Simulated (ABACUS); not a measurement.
## Band-structure run, with input and output: AlRu (part 1 of 2)

System: AlRu (Pm-3m, 2 atoms in the cell).
Method: Kohn-Sham DFT of a periodic cell, PBE, spin-orbit coupling, PseudoDojo NC FR 0.4 PBE standard, no spin polarisation (ABACUS 3.10.1).

The structure derives from an entry of the Crystallography Open Database. It belongs to a series of runs on one base structure; here: spin_orbit = on.

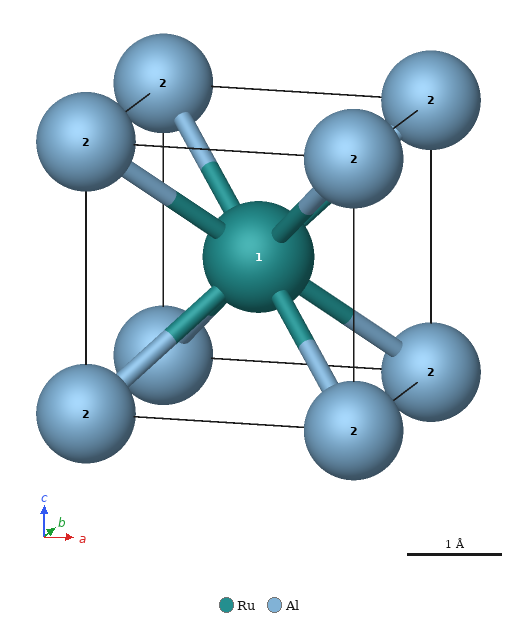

Figure 1. The structure as given in the input (ball-and-stick view of the cell of the calculation, seen slightly off an axis; atoms are numbered from 1 in the order of the input). An atom can appear more than once, as a periodic image. Near neighbours in the periodic cell (some may lie outside the picture): Ru has 8 Al at 2.59 Å; Al has 8 Ru at 2.59 Å.

## Input
```python
"""ABACUS run from a structure file: ASE reads it, the script writes STRU, KPT and INPUT."""
import re
import subprocess
from ase.io import read
from ase.units import Bohr

atoms = read("POSCAR")
atoms = atoms[(-atoms.numbers).argsort(kind="stable")]  # ABACUS lists atoms element by element
pseudo = {'Ru': 'Ru.upf', 'Al': 'Al.upf'}
orbital = {'Ru': 'Ru_confined-atom_7au_3s2p2d1f.orb', 'Al': 'Al_confined-atom_8au_2s2p1d.orb'}
magmoms = None
kmesh = [5, 5, 5]
params = {
    'suffix': 'AlRu',
    'calculation': 'scf',
    'basis_type': 'lcao',
    'pseudo_dir': './',
    'orbital_dir': './',
    'symmetry': 0,
    'dft_functional': 'pbe',
    'ecutwfc': 100,
    'pseudo_rcut': 7,
    'nspin': 4,
    'nbands': 40,
    'ks_solver': 'genelpa',
    'smearing_method': 'fd',
    'smearing_sigma': 0.00367493,
    'scf_thr': 1e-07,
    'scf_nmax': 100,
    'mixing_type': 'broyden',
    'mixing_beta': 0.4,
    'cal_force': 1,
    'cal_stress': 1,
    'noncolin': 0,
    'lspinorb': 1,
    'out_mul': 1,
    'out_chg': 1,
}

symbols = atoms.get_chemical_symbols()
elements = list(dict.fromkeys(symbols))
lines = ["ATOMIC_SPECIES"] + [f"{e} {atoms.get_masses()[symbols.index(e)]:.4f} {pseudo[e]}" for e in elements]
if orbital:
    lines += ["", "NUMERICAL_ORBITAL"] + [orbital[e] for e in elements]
lines += ["", "LATTICE_CONSTANT", f"{1 / Bohr:.10f}", "", "LATTICE_VECTORS"]
lines += [" ".join(f"{x:.10f}" for x in v) for v in atoms.cell]
lines += ["", "ATOMIC_POSITIONS", "Direct"]
for e in elements:
    lines += ["", e, "0.0", str(symbols.count(e))]
    for i, p in enumerate(atoms.get_scaled_positions(wrap=False)):
        if symbols[i] == e:
            mag = "" if magmoms is None else " mag " + " ".join(str(x) for x in (magmoms[i] if isinstance(magmoms[i], list) else [magmoms[i]]))
            lines.append(" ".join(f"{x:.10f}" for x in p) + " 1 1 1" + mag)
open("STRU", "w").write("\n".join(lines) + "\n")
open("KPT", "w").write("K_POINTS\n0\nGamma\n%d %d %d 0 0 0\n" % tuple(kmesh))
open("INPUT", "w").write("INPUT_PARAMETERS\n" + "".join(f"{k:<20s}{v}\n" for k, v in params.items()))

done = subprocess.run(['mpirun', '-np', '4', 'abacus'])
if done.returncode:
    raise SystemExit(done.returncode)
log = open("OUT.AlRu/running_scf.log").read()
print("final energy (eV):", re.findall(r"FINAL_ETOT_IS (\S+)", log))
```

## File POSCAR
```
AlRu
1.0
    2.9916000000      0.0000000000      0.0000000000
    0.0000000000      2.9916000000      0.0000000000
    0.0000000000      0.0000000000      2.9916000000
Ru Al
1 1
Direct
    0.5000000000      0.5000000000      0.5000000000
    0.0000000000      0.0000000000      0.0000000000
```

## File INPUT
```
INPUT_PARAMETERS
suffix              AlRu
calculation         scf
basis_type          lcao
pseudo_dir          ./
orbital_dir         ./
symmetry            0
dft_functional      pbe
ecutwfc             100
pseudo_rcut         7
nspin               4
nbands              40
ks_solver           genelpa
smearing_method     fd
smearing_sigma      0.00367493
scf_thr             1e-07
scf_nmax            100
mixing_type         broyden
mixing_beta         0.4
cal_force           1
cal_stress          1
noncolin            0
lspinorb            1
out_mul             1
out_chg             1
```

## File STRU
```
ATOMIC_SPECIES
Ru 101.0700 Ru.upf
Al 26.9815 Al.upf

NUMERICAL_ORBITAL
Ru_confined-atom_7au_3s2p2d1f.orb
Al_confined-atom_8au_2s2p1d.orb

LATTICE_CONSTANT
1.8897261258

LATTICE_VECTORS
2.9916000000 0.0000000000 0.0000000000
0.0000000000 2.9916000000 0.0000000000
0.0000000000 0.0000000000 2.9916000000

ATOMIC_POSITIONS
Direct

Ru
0.0
1
0.5000000000 0.5000000000 0.5000000000 1 1 1

Al
0.0
1
0.0000000000 0.0000000000 0.0000000000 1 1 1
```

## File KPT
```
K_POINTS
0
Gamma
5 5 5 0 0 0
```

Run as:
```bash
OMP_NUM_THREADS=1 python run_abacus.py > log
```

## What the program printed
```
ABACUS v3.10.1

               Atomic-orbital Based Ab-initio Computation at UStc

 ------------------------------------------------------------------------------------

 READING GENERAL INFORMATION
                           global_out_dir = OUT.AlRu/
                           global_in_card = INPUT
                               pseudo_dir = ./
                              orbital_dir = ./
                                    DSIZE = 4
                                    GSIZE = 1

 READING UNITCELL INFORMATION
                                    ntype = 2
                  lattice constant (Bohr) = 1.88973
              lattice constant (Angstrom) = 1

 READING ATOM TYPE 1
                               atom label = Ru
                      L=0, number of zeta = 3
                      L=1, number of zeta = 2
                      L=2, number of zeta = 2
                      L=3, number of zeta = 1
             number of atom for this type = 1
               magnetization of element 1 = [ 0, 0, 0 ]

 READING ATOM TYPE 2
                               atom label = Al
                      L=0, number of zeta = 2
                      L=1, number of zeta = 2
                      L=2, number of zeta = 1
             number of atom for this type = 1
               magnetization of element 2 = [ 0, 0, 0 ]

                        TOTAL ATOM NUMBER = 2
DIRECT COORDINATES
    atom                   x                   y                   z     mag                  vx                  vy                  vz
taud_Ru1            0.5000000000        0.5000000000        0.5000000000  0.0000        0.0000000000        0.0000000000        0.0000000000
taud_Al1            0.0000000000        0.0000000000        0.0000000000  0.0000        0.0000000000        0.0000000000        0.0000000000

                          Volume (Bohr^3) = 180.679
                             Volume (A^3) = 26.7738

 Lattice vectors: (Cartesian coordinate: in unit of a_0)
              +2.9916                  +0                  +0
                   +0             +2.9916                  +0
                   +0                  +0             +2.9916
 Reciprocal vectors: (Cartesian coordinate: in unit of 2 pi/a_0)
            +0.334269                  -0                  +0
                   -0           +0.334269                  -0
                   +0                  -0           +0.334269
 The esolver type has been set to : ksdft_lcao

                PAO radial cut off (Bohr) = 7

 Read in pseudopotential file is Ru.upf
                     pseudopotential type = NC
          exchange-correlation functional = PBE
                 nonlocal core correction = 1
                        valence electrons = 16
                                     lmax = 2
                           number of zeta = 6
                     number of projectors = 10
                           L of projector = 0
                           L of projector = 0
                           L of projector = 1
                           L of projector = 1
                           L of projector = 1
                           L of projector = 1
                           L of projector = 2
                           L of projector = 2
                           L of projector = 2
                           L of projector = 2
                PAO radial cut off (Bohr) = 7

 Read in pseudopotential file is Al.upf
                     pseudopotential type = NC
          exchange-correlation functional = PBE
                 nonlocal core correction = 1
                        valence electrons = 3
                                     lmax = 2
                           number of zeta = 3
                     number of projectors = 10
                           L of projector = 0
                           L of projector = 0
                           L of projector = 1
                           L of projector = 1
                           L of projector = 1
                           L of projector = 1
                           L of projector = 2
                           L of projector = 2
                           L of projector = 2
                           L of projector = 2
     initial pseudo atomic orbital number = 28

 SETUP THE ELECTRONS NUMBER
            electron number of element Ru = 16
      total electron number of element Ru = 16
            electron number of element Al = 3
      total electron number of element Al = 3
            AUTOSET number of electrons:  = 19
                           occupied bands = 19
                                   NLOCAL = 78
                                   NBANDS = 40
                                   NBANDS = 40
                                   NLOCAL = 78

%%%%%%%%%%%%%%%%%%%%%%%%%%%%%%%%%%%%%%%%%%%%%%%%%%%%%%%%%%%%%%%%%%%%%%%%%%%%%%%%%%%%%%%%%%%%%%%%%%%%%%%%%%
 Warning: the number of valence electrons in pseudopotential > 8 for Ru: [Kr] 4d7 5s1
 Pseudopotentials with additional electrons can yield (more) accurate outcomes, but may be less efficient.
 If you're confident that your chosen pseudopotential is appropriate, you can safely ignore this warning.
%%%%%%%%%%%%%%%%%%%%%%%%%%%%%%%%%%%%%%%%%%%%%%%%%%%%%%%%%%%%%%%%%%%%%%%%%%%%%%%%%%%%%%%%%%%%%%%%%%%%%%%%%%

 SETUP THE PLANE WAVE BASIS
 energy cutoff for charge/potential (unit:Ry) = 400
            fft grid for charge/potential = [ 36, 36, 36 ]
                        fft grid division = [ 3, 3, 3 ]
        big fft grid for charge/potential = [ 12, 12, 12 ]
                                     nbxx = 432
                                     nrxx = 11664

 SETUP PLANE WAVES FOR CHARGE/POTENTIAL
                    number of plane waves = 24303
                         number of sticks = 1005

 PARALLEL PW FOR CHARGE/POTENTIAL
     PROC   COLUMNS(POT)             PW
        1            251           6075
        2            251           6075
        3            251           6075
        4            252           6078
 --------------- sum -------------------
        4           1005          24303
                            number of |g| = 267
                                  max |g| = 36.0907
                                  min |g| = 0.111736

----------- Double Check Mixing Parameters Begin ------------
mixing_type: broyden
mixing_beta: 0.4
mixing_gg0: 1
mixing_gg0_min: 0.1
mixing_beta_mag: 1.6
mixing_gg0_mag: 0
mixing_ndim: 8
----------- Double Check Mixing Parameters End ------------

 SETUP K-POINTS
                                    nspin = 4
                   Input type of k points = Monkhorst-Pack(Gamma)
                                   nkstot = 125
K-POINTS DIRECT COORDINATES
 KPOINTS    DIRECT_X    DIRECT_Y    DIRECT_Z  WEIGHT
       1  0.00000000  0.00000000  0.00000000  0.0080
       2  0.20000000  0.00000000  0.00000000  0.0080
       3  0.40000000  0.00000000  0.00000000  0.0080
       4  0.60000000  0.00000000  0.00000000  0.0080
       5  0.80000000  0.00000000  0.00000000  0.0080
       6  0.00000000  0.20000000  0.00000000  0.0080
       7  0.20000000  0.20000000  0.00000000  0.0080
       8  0.40000000  0.20000000  0.00000000  0.0080
       9  0.60000000  0.20000000  0.00000000  0.0080
      10  0.80000000  0.20000000  0.00000000  0.0080
      11  0.00000000  0.40000000  0.00000000  0.0080
      12  0.20000000  0.40000000  0.00000000  0.0080
      13  0.40000000  0.40000000  0.00000000  0.0080
      14  0.60000000  0.40000000  0.00000000  0.0080
      15  0.80000000  0.40000000  0.00000000  0.0080
      16  0.00000000  0.60000000  0.00000000  0.0080
      17  0.20000000  0.60000000  0.00000000  0.0080
      18  0.40000000  0.60000000  0.00000000  0.0080
      19  0.60000000  0.60000000  0.00000000  0.0080
      20  0.80000000  0.60000000  0.00000000  0.0080
      21  0.00000000  0.80000000  0.00000000  0.0080
      22  0.20000000  0.80000000  0.00000000  0.0080
      23  0.40000000  0.80000000  0.00000000  0.0080
      24  0.60000000  0.80000000  0.00000000  0.0080
      25  0.80000000  0.80000000  0.00000000  0.0080
      26  0.00000000  0.00000000  0.20000000  0.0080
      27  0.20000000  0.00000000  0.20000000  0.0080
      28  0.40000000  0.00000000  0.20000000  0.0080
      29  0.60000000  0.00000000  0.20000000  0.0080
      30  0.80000000  0.00000000  0.20000000  0.0080
[... 95 further k points ...]

           k-point number in this process = 125
       minimum distributed K point number = 125

[... K-POINTS CARTESIAN COORDINATES: 125 rows ...]

[... K-POINTS DIRECT COORDINATES: 125 rows ...]

 SETUP PLANE WAVES FOR WAVE FUNCTIONS
     energy cutoff for wavefunc (unit:Ry) = 100
              fft grid for wave functions = [ 36, 36, 36 ]
                    number of plane waves = 4697
                         number of sticks = 341

 PARALLEL PW FOR WAVE FUNCTIONS
     PROC   COLUMNS(POT)             PW
        1             86           1176
        2             85           1173
        3             85           1173
        4             85           1175
 --------------- sum -------------------
        4            341           4697

 SET NONLOCAL PSEUDOPOTENTIAL PROJECTORS
 SET NONLOCAL PSEUDOPOTENTIAL PROJECTORS
 max number of nonlocal projetors among all species is 10

 -------------------------------------------
 SELF-CONSISTENT
 -------------------------------------------

 SETUP SEARCHING RADIUS FOR PROGRAM TO SEARCH ADJACENT ATOMS
                  longest orb rcut (Bohr) = 8
   longest nonlocal projector rcut (Bohr) = 1.78
                     search radius (Bohr) = 19.6
              searching radius is (Bohr)) = 19.6
         searching radius unit is (Bohr)) = 1.89
                         PeriodicBoundary = 1
                        Radius(unit:lat0) = 10.4
                                   glayer = [ 5, 5, 5 ]
                             glayer_minus = [ 4, 4, 4 ]

Find the coordinate range of the input atom(unit:lat0).
                                  min_tau = [ -12, -12, -12 ]
                                  max_tau = [ 13.5, 13.5, 13.5 ]
                                BoxNumber = [ 9, 9, 9 ]

 SETUP EXTENDED REAL SPACE GRID FOR GRID INTEGRATION
                          real space grid = [ 36, 36, 36 ]
                 big cell numbers in grid = [ 12, 12, 12 ]
             meshcell numbers in big cell = [ 3, 3, 3 ]
                        extended fft grid = [ 17, 17, 17 ]
                dimension of extened grid = [ 47, 47, 47 ]
                            UnitCellTotal = 125
              Atom number in sub-FFT-grid = 2
    Local orbitals number in sub-FFT-grid = 78
                                ParaV.nnr = 195392
                                 init_chg = atomic

 LCAO ALGORITHM --------------- ION=   1  ELEC=   1--------------------------------
total magnetism (Bohr mag/cell)	1.93918e-15	-9.15386e-16	-7.11139e-15
       absolute magnetism (Bohr mag/cell) = 9.95028e-15

 Density error is 0.0861966456667
----------------------------------------------------------
     Energy           Rydberg                 eV
----------------------------------------------------------
 E_KohnSham     -206.8061896630      -2813.7425610853
 E_Harris       -211.7830553313      -2881.4562923549
 E_Fermi        1.2600728647         17.1441708555
----------------------------------------------------------

 LCAO ALGORITHM --------------- ION=   1  ELEC=   2--------------------------------
total magnetism (Bohr mag/cell)	8.81215e-16	-2.9676e-15	3.21507e-15
       absolute magnetism (Bohr mag/cell) = 8.21269e-15

 Density error is 0.0296248687203
----------------------------------------------------------
     Energy           Rydberg                 eV
----------------------------------------------------------
 E_KohnSham     -206.8488386572      -2814.3228304205
 E_Harris       -205.2609944546      -2792.7191017294
 E_Fermi        1.1854787435         16.1292657693
----------------------------------------------------------

 LCAO ALGORITHM --------------- ION=   1  ELEC=   3--------------------------------
total magnetism (Bohr mag/cell)	4.44667e-16	-2.29616e-16	-6.08664e-16
       absolute magnetism (Bohr mag/cell) = 7.32063e-15

 Density error is 0.0193711267608
----------------------------------------------------------
     Energy           Rydberg                 eV
----------------------------------------------------------
 E_KohnSham     -206.8517920843      -2814.3630138572
 E_Harris       -207.0936219077      -2817.6532774025
 E_Fermi        1.2077114387         16.4317571063
----------------------------------------------------------

 LCAO ALGORITHM --------------- ION=   1  ELEC=   4--------------------------------
total magnetism (Bohr mag/cell)	-1.79772e-15	9.46135e-16	6.90987e-15
       absolute magnetism (Bohr mag/cell) = 1.1054e-14

 Density error is 0.00153212954404
----------------------------------------------------------
     Energy           Rydberg                 eV
----------------------------------------------------------
 E_KohnSham     -206.8520165760      -2814.3660682243
 E_Harris       -206.7860615269      -2813.4687037450
 E_Fermi        1.2036649652         16.3767020093
----------------------------------------------------------

 LCAO ALGORITHM --------------- ION=   1  ELEC=   5--------------------------------
total magnetism (Bohr mag/cell)	8.71331e-16	2.86098e-15	-1.97503e-15
       absolute magnetism (Bohr mag/cell) = 1.13295e-14

 Density error is 0.00223901734022
----------------------------------------------------------
     Energy           Rydberg                 eV
----------------------------------------------------------
 E_KohnSham     -206.8520113706      -2814.3659974003
 E_Harris       -206.9810453856      -2816.1215952412
 E_Fermi        1.2057901849         16.4056171078
```
